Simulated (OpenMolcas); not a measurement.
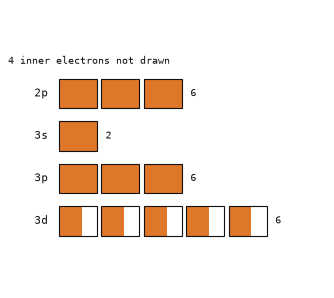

The outer shells of the leading configuration of the lowest level: a box for each of the 2l + 1 orbitals, shaded by the share of the shell that is filled, with the electron count at the right.

## Co³⁺: multiconfigurational calculation (part 1 of 2)

Co³⁺, among 3 point charges of −1 e at 1.72 Å, trigonal planar (D3h), whose field is part of the energies. Computed at this level: state-averaged CASSCF, active space 6 electrons in the shell 3d, basis ANO-RCC-VDZP, DKH2 scalar Hamiltonian, spin-orbit coupling by RASSI with atomic mean-field integrals (OpenMolcas).

### Input
```
&GATEWAY
Coord
1

Co 0.0 0.0 0.0
Basis=ANO-RCC-VDZP
Group=NoSym
NoMove
AngMom=0.0 0.0 0.0
AMFI
XField
3 Angstrom 0
1.720000 0.000000 0.000000 -1.000000
-0.860000 1.489564 0.000000 -1.000000
-0.860000 -1.489564 0.000000 -1.000000
&SEWARD
&RASSCF
FileOrb=start.orb
Symmetry=1
Spin=5
nActEl=6 0 0
Inactive=9
Ras2=5
CIRoot=5 5 1
SDav=5
CIMx=300
Iter=120 100
PrWF=0.3
OrbListing=Nothing
MaxOrb=0
>>> COPY $Project.JobIph JOB001
&RASSCF
FileOrb=start.orb
Symmetry=1
Spin=3
nActEl=6 0 0
Inactive=9
Ras2=5
CIRoot=45 45 1
SDav=45
CIMx=300
Iter=120 100
PrWF=0.3
OrbListing=Nothing
MaxOrb=0
>>> COPY $Project.JobIph JOB002
&RASSCF
FileOrb=start.orb
Symmetry=1
Spin=1
nActEl=6 0 0
Inactive=9
Ras2=5
CIRoot=50 50 1
SDav=50
CIMx=300
Iter=120 100
PrWF=0.3
OrbListing=Nothing
MaxOrb=0
>>> COPY $Project.JobIph JOB003
&RASSI
NrOfJobIphs=3 5 45 50
1 2 3 4 5
1 2 3 4 5 6 7 8 9 10 11 12 13 14 15 16 17 18 19 20 21 22 23 24 25 26 27
28 29 30 31 32 33 34 35 36 37 38 39 40 41 42 43 44 45
1 2 3 4 5 6 7 8 9 10 11 12 13 14 15 16 17 18 19 20 21 22 23 24 25 26 27
28 29 30 31 32 33 34 35 36 37 38 39 40 41 42 43 44 45 46 47 48 49 50
IphNames
JOB001
JOB002
JOB003
EJob
SpinOrbit
DIPRint=1.0
SOCoupling=1000.0
Subsets=2
Property=9
'ANGMOM' 1 'ANGMOM' 2 'ANGMOM' 3 'MLTPL  1' 1 'MLTPL  1' 2 'MLTPL  1' 3
'AMFI' 1 'AMFI' 2 'AMFI' 3
SOProperty=3
'ANGMOM' 1 'ANGMOM' 2 'ANGMOM' 3
```

The file start.orb holds starting orbitals from an earlier step. A driver script formed the levels outside the program, from RASSI's spin-orbit matrix and the active-space energies, averaged over the components of each term or state.

Run as:
```bash
OMP_NUM_THREADS=1 MOLCAS_MEM=1689 MOLCAS_PROJECT=a pymolcas a.inp > a.log  # once for each step of the input, in one work folder
```

### The program's output (extracts)
```
--- SEWARD ---
Basis set label: CO.ANO-RCC...5S4P2D1F.

      Electronic valence basis set:
      ------------------
      Associated Effective Charge  27.000000 au
      Associated Actual Charge     27.000000 au
      Nuclear Model: Point charge

      Shell  nPrim  nBasis  Cartesian Spherical Contaminant
         s      21       5        X
         p      15       4        X
         d      10       2                 X
         f       6       1                 X
                  Relativistic Douglas-Kroll-Hess integrals:
                    - DKH order of Hamiltonian: 2
                    - DKH order of Properties : 0
                  Atomic mean-field integrals
--- RASSCF ---
Wave function specifications:
      -----------------------------

      Number of closed shell electrons          18
      Number of electrons in active shells       6
      Max number of holes in RAS1 space          0
      Max nr of electrons in RAS3 space          0
      Number of inactive orbitals                9
      Number of active orbitals                  5
      Number of secondary orbitals              20
      Spin quantum number                      2.0
      State symmetry                             1
Orbital specifications:
      -----------------------

      Symmetry species                           1
                                                 a
      Frozen orbitals                            0
      Inactive orbitals                          9
      Active orbitals                            5
      RAS1 orbitals                              0
      RAS2 orbitals                              5
      RAS3 orbitals                              0
      Secondary orbitals                        20
      Deleted orbitals                           0
      Number of basis functions                 34
      Number of CSFs                             5
      Number of root(s) required                 5
      Iter CI   SX   CI       RASSCF       Energy    max ROT     max BLB   max BLB  Level Ln srch  Step   QN
          iter iter root      energy       change     param      element    value   shift minimum  type update
 Nr of preliminary CI iterations:   1
      Total energies have been shifted. Add                -1000.00 au
        1   1    7    0  -392.28164105    0.00E+00  -1.74E-01*  14  27 1  4.96E-01*  0.00   0.00    SX    NO
        2   1    7    0  -392.56174469   -2.80E-01* -7.52E-02    9  22 1  3.55E-01*  0.00   0.00    SX    NO
        3   1    7    0  -392.59256623   -3.08E-02* -5.70E-02    7  20 1 -1.68E-01*  0.00   0.00    SX    NO
        4   1    7    0  -392.60707742   -1.45E-02* -3.89E-02    9  22 1  1.27E-01*  0.00   0.00    SX    NO
        5   1    7    0  -392.61245796   -5.38E-03* -1.53E-02    7  20 1 -8.74E-02*  0.00   0.58    LS   YES
        6   1    6    0  -392.61876676   -6.31E-03* -1.57E-03   13  26 1  4.75E-03*  0.00   1.08    QN   YES
        7   1    5    0  -392.61880487   -3.81E-05* -1.16E-04    9  22 1  5.78E-04*  0.00   0.99    QN   YES
        8   1    4    0  -392.61880502   -1.47E-07*  4.07E-05    9  22 1  7.52E-05   0.00   1.06    QN   YES
        9   1    3    0  -392.61880502   -3.76E-09   1.09E-05   12  16 1 -1.40E-05   0.00   0.83    QN   YES
      Convergence after  9 iterations
       10   1    3    0  -392.61880502   -2.13E-10   1.09E-05    9  22 1 -6.22E-07   0.00   0.83    QN   YES
      Natural orbitals and occupation numbers for root  1
      sym 1:   2.000000   1.000000   1.000000   1.000000   1.000000
      Natural orbitals and occupation numbers for root  2
      sym 1:   1.000000   2.000000   1.000000   1.000000   1.000000
      Natural orbitals and occupation numbers for root  3
      sym 1:   1.000000   1.000000   1.000000   2.000000   1.000000
::    RASSCF root number  1 Total energy:  -1392.63201608
::    RASSCF root number  2 Total energy:  -1392.62810263
::    RASSCF root number  3 Total energy:  -1392.62810263
::    RASSCF root number  4 Total energy:  -1392.60290189
::    RASSCF root number  5 Total energy:  -1392.60290189
--- RASSCF ---
Wave function specifications:
      -----------------------------

      Number of closed shell electrons          18
      Number of electrons in active shells       6
      Max number of holes in RAS1 space          0
      Max nr of electrons in RAS3 space          0
      Number of inactive orbitals                9
      Number of active orbitals                  5
      Number of secondary orbitals              20
      Spin quantum number                      1.0
      State symmetry                             1
Orbital specifications:
      -----------------------

      Symmetry species                           1
                                                 a
      Frozen orbitals                            0
      Inactive orbitals                          9
      Active orbitals                            5
      RAS1 orbitals                              0
      RAS2 orbitals                              5
      RAS3 orbitals                              0
      Secondary orbitals                        20
      Deleted orbitals                           0
      Number of basis functions                 34
      Number of CSFs                            45
      Number of root(s) required                45
      Iter CI   SX   CI       RASSCF       Energy    max ROT     max BLB   max BLB  Level Ln srch  Step   QN
          iter iter root      energy       change     param      element    value   shift minimum  type update
 Nr of preliminary CI iterations:   1
      Total energies have been shifted. Add                -1000.00 au
        1   1    6    0  -392.43986730    0.00E+00   1.04E-02   14  27 1 -2.18E-02*  0.00   0.00    SX    NO
        2   1    6    0  -392.44040504   -5.38E-04* -5.19E-03    8  21 1 -2.14E-02*  0.00   0.00    SX    NO
        3   1    6    0  -392.44053514   -1.30E-04* -4.13E-03    8  21 1  1.28E-02*  0.00   0.00    SX    NO
        4   1    6    0  -392.44060026   -6.51E-05* -2.98E-03    8  21 1 -9.80E-03*  0.00   0.00    SX    NO
        5   1    6    0  -392.44063581   -3.56E-05* -1.25E-03    8  21 1  7.13E-03*  0.00   0.58    LS   YES
        6   1    4    0  -392.44067677   -4.10E-05*  1.04E-05   14  27 1 -3.42E-05   0.00   1.01    QN   YES
        7   1    3    0  -392.44067677   -1.89E-09   4.33E-07    7  22 1 -3.13E-06   0.00   1.03    QN   YES
      Convergence after  7 iterations
        8   1    3    0  -392.44067677   -6.59E-12   4.33E-07    7  22 1 -5.12E-07   0.00   1.03    QN   YES
      Natural orbitals and occupation numbers for root  1
      sym 1:   1.000000   1.500000   1.000368   1.500000   0.999632
      Natural orbitals and occupation numbers for root  2
      sym 1:   1.000000   1.500000   0.999633   1.500000   1.000367
      Natural orbitals and occupation numbers for root  3
      sym 1:   1.874294   0.999863   1.062853   1.000137   1.062853
::    RASSCF root number  1 Total energy:  -1392.51069204
::    RASSCF root number  2 Total energy:  -1392.51069204
::    RASSCF root number  3 Total energy:  -1392.50830392
::    RASSCF root number  4 Total energy:  -1392.50830392
::    RASSCF root number  5 Total energy:  -1392.50805565
::    RASSCF root number  6 Total energy:  -1392.50805489
::    RASSCF root number  7 Total energy:  -1392.50613464
::    RASSCF root number  8 Total energy:  -1392.50613464
::    RASSCF root number  9 Total energy:  -1392.50391230
::    RASSCF root number 10 Total energy:  -1392.50391230
::    RASSCF root number 11 Total energy:  -1392.50369698
::    RASSCF root number 12 Total energy:  -1392.49583443
::    RASSCF root number 13 Total energy:  -1392.49583443
::    RASSCF root number 14 Total energy:  -1392.49354195
::    RASSCF root number 15 Total energy:  -1392.49146577
::    RASSCF root number 16 Total energy:  -1392.49146577
::    RASSCF root number 17 Total energy:  -1392.48623687
::    RASSCF root number 18 Total energy:  -1392.48623687
::    RASSCF root number 19 Total energy:  -1392.48497995
::    RASSCF root number 20 Total energy:  -1392.48494160
::    RASSCF root number 21 Total energy:  -1392.48194233
::    RASSCF root number 22 Total energy:  -1392.47634921
::    RASSCF root number 23 Total energy:  -1392.47090625
::    RASSCF root number 24 Total energy:  -1392.47090625
::    RASSCF root number 25 Total energy:  -1392.46854777
::    RASSCF root number 26 Total energy:  -1392.46854777
::    RASSCF root number 27 Total energy:  -1392.46744761
::    RASSCF root number 28 Total energy:  -1392.46743226
::    RASSCF root number 29 Total energy:  -1392.46415933
::    RASSCF root number 30 Total energy:  -1392.46415933
--- RASSCF ---
Wave function specifications:
      -----------------------------

      Number of closed shell electrons          18
      Number of electrons in active shells       6
      Max number of holes in RAS1 space          0
      Max nr of electrons in RAS3 space          0
      Number of inactive orbitals                9
      Number of active orbitals                  5
      Number of secondary orbitals              20
      Spin quantum number                      0.0
      State symmetry                             1
Orbital specifications:
      -----------------------

      Symmetry species                           1
                                                 a
      Frozen orbitals                            0
      Inactive orbitals                          9
      Active orbitals                            5
      RAS1 orbitals                              0
      RAS2 orbitals                              5
      RAS3 orbitals                              0
      Secondary orbitals                        20
      Deleted orbitals                           0
      Number of basis functions                 34
      Number of CSFs                            50
      Number of root(s) required                50
      Iter CI   SX   CI       RASSCF       Energy    max ROT     max BLB   max BLB  Level Ln srch  Step   QN
          iter iter root      energy       change     param      element    value   shift minimum  type update
 Nr of preliminary CI iterations:   1
      Total energies have been shifted. Add                -1000.00 au
        1   1    6    0  -392.35201685    0.00E+00  -5.14E-03   14  27 1 -1.09E-02*  0.00   0.00    SX    NO
        2   1    6    0  -392.35215059   -1.34E-04*  2.65E-03    8  21 1 -1.07E-02*  0.00   0.00    SX    NO
        3   1    6    0  -392.35218273   -3.21E-05*  2.08E-03    8  21 1  6.44E-03*  0.00   0.00    SX    NO
        4   1    6    0  -392.35219912   -1.64E-05*  1.51E-03    8  21 1 -4.93E-03*  0.00   0.00    SX    NO
        5   1    6    0  -392.35220804   -8.92E-06*  6.39E-04    8  21 1  3.60E-03*  0.00   0.58    LS   YES
        6   1    4    0  -392.35221851   -1.05E-05*  3.68E-06   14  27 1 -1.09E-05   0.00   1.00    QN   YES
        7   1    2    0  -392.35221851   -2.32E-10   2.81E-07    7  22 1 -2.02E-06   0.00   1.09    QN   YES
      Convergence after  7 iterations
        8   1    2    0  -392.35221851   -2.50E-12   2.81E-07    8  21 1 -1.07E-07   0.00   1.09    QN   YES
      Natural orbitals and occupation numbers for root  1
      sym 1:   1.999999   1.000000   1.000000   1.000000   1.000000
      Natural orbitals and occupation numbers for root  2
      sym 1:   2.000000   1.000000   1.000000   1.000000   1.000000
      Natural orbitals and occupation numbers for root  3
      sym 1:   1.000002   1.499999   1.000642   1.499999   0.999358
::    RASSCF root number  1 Total energy:  -1392.45778535
::    RASSCF root number  2 Total energy:  -1392.45778533
::    RASSCF root number  3 Total energy:  -1392.45382509
::    RASSCF root number  4 Total energy:  -1392.45382509
::    RASSCF root number  5 Total energy:  -1392.44978527
::    RASSCF root number  6 Total energy:  -1392.44978527
::    RASSCF root number  7 Total energy:  -1392.44655525
::    RASSCF root number  8 Total energy:  -1392.44573480
::    RASSCF root number  9 Total energy:  -1392.44570907
::    RASSCF root number 10 Total energy:  -1392.44531424
::    RASSCF root number 11 Total energy:  -1392.44531424
::    RASSCF root number 12 Total energy:  -1392.44387337
::    RASSCF root number 13 Total energy:  -1392.44387337
::    RASSCF root number 14 Total energy:  -1392.43446859
::    RASSCF root number 15 Total energy:  -1392.43446858
::    RASSCF root number 16 Total energy:  -1392.43427470
::    RASSCF root number 17 Total energy:  -1392.43372628
::    RASSCF root number 18 Total energy:  -1392.43372628
::    RASSCF root number 19 Total energy:  -1392.43154741
::    RASSCF root number 20 Total energy:  -1392.43151429
::    RASSCF root number 21 Total energy:  -1392.42946174
::    RASSCF root number 22 Total energy:  -1392.42946174
::    RASSCF root number 23 Total energy:  -1392.41199877
::    RASSCF root number 24 Total energy:  -1392.40310279
::    RASSCF root number 25 Total energy:  -1392.40310279
::    RASSCF root number 26 Total energy:  -1392.38788292
::    RASSCF root number 27 Total energy:  -1392.38788292
::    RASSCF root number 28 Total energy:  -1392.37386580
::    RASSCF root number 29 Total energy:  -1392.37385381
::    RASSCF root number 30 Total energy:  -1392.37243214
```

(Continued in part 2.) Outcome of the run: converged.

Run time: the OpenMolcas run behind this took 20 s of wall time on one thread of Arm Neoverse V2. The host was shared with other jobs, which can slow a run.
